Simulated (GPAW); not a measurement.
# Real and imaginary parts of ε for SnS₂

Berndtite-2T (SnS₂), trigonal, space group P3̄m1 (No. 164), with a = 3.627 Å and c = 5.690 Å. The run used LDA in GPAW, in the random-phase approximation with local fields, on a mesh of 18 × 18 × 12 k-points, with Lorentzian lines of 0.20 eV full width, widened afterwards by a Gaussian of 0.33 eV to dampen the ripples of the k-mesh.

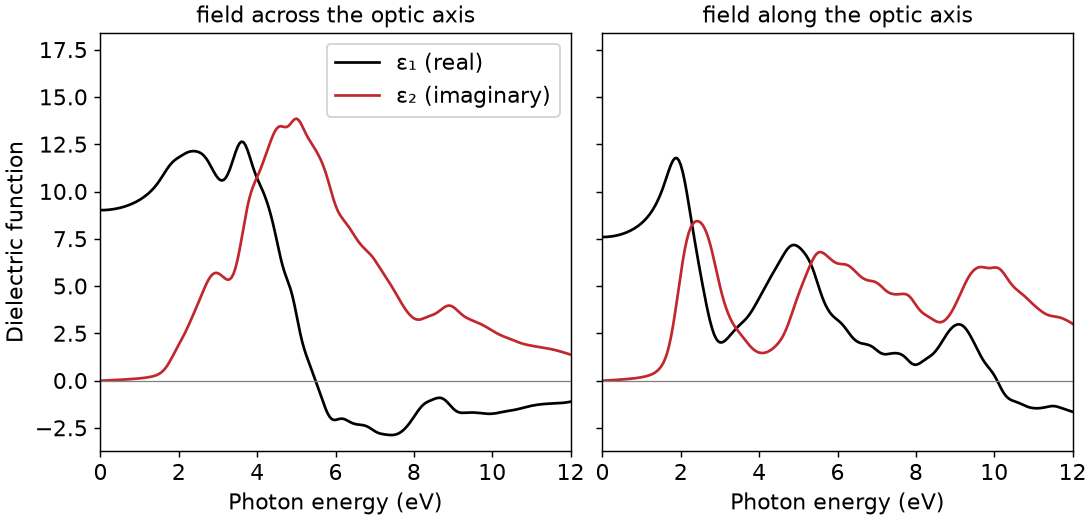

The curve of ε₁ starts from ε∞ = 9.01 with the field across the optic axis, which gives a refractive index of 3.00 for light well below the gap. ε₂ is largest at 5.0 eV, where it reaches 13.9. ε₁ turns negative at 5.5 eV. With the field along the optic axis, ε₁ starts from 7.59 (an index of 2.75). ε₂ is largest at 2.4 eV, where it reaches 8.44, with further clear peaks at 5.6 and 9.7 eV. ε₁ turns negative at 10.1 eV. The smallest vertical gap on the mesh is 1.60 eV.

Small bumps, above all near the onset, can be left over from the k-mesh. The attraction between electron and hole is left out; it would move strength to lower energies. The smallest gap of all, 1.03 eV on the mesh, is indirect; the weak absorption that sets in there needs phonons and is missing here. LDA as a rule gives too small gaps, so direct absorption probably starts at a higher energy in the real crystal. Spin–orbit coupling, sizeable for Sn, isn't included.

Unless a measurement is named, the values are calculated.

Measured cost of this study's runs, whether or not they are used above (GPAW, LDA, SnS2, 3 atoms, cutoff 450 eV), all on 1 thread of Arm Neoverse V1, shared host:

| run | k-mesh | local-field cutoff | wall time |
| --- | --- | --- | --- |
| SCF | 9×9×4 | – | 18 s |
| states at fixed density | 18×18×12 | – | 11 min |
| dielectric function | 18×18×12 | 60 eV | 93 s |

Each time is that of one step. Some steps read the files of earlier runs, which need not all be listed here.
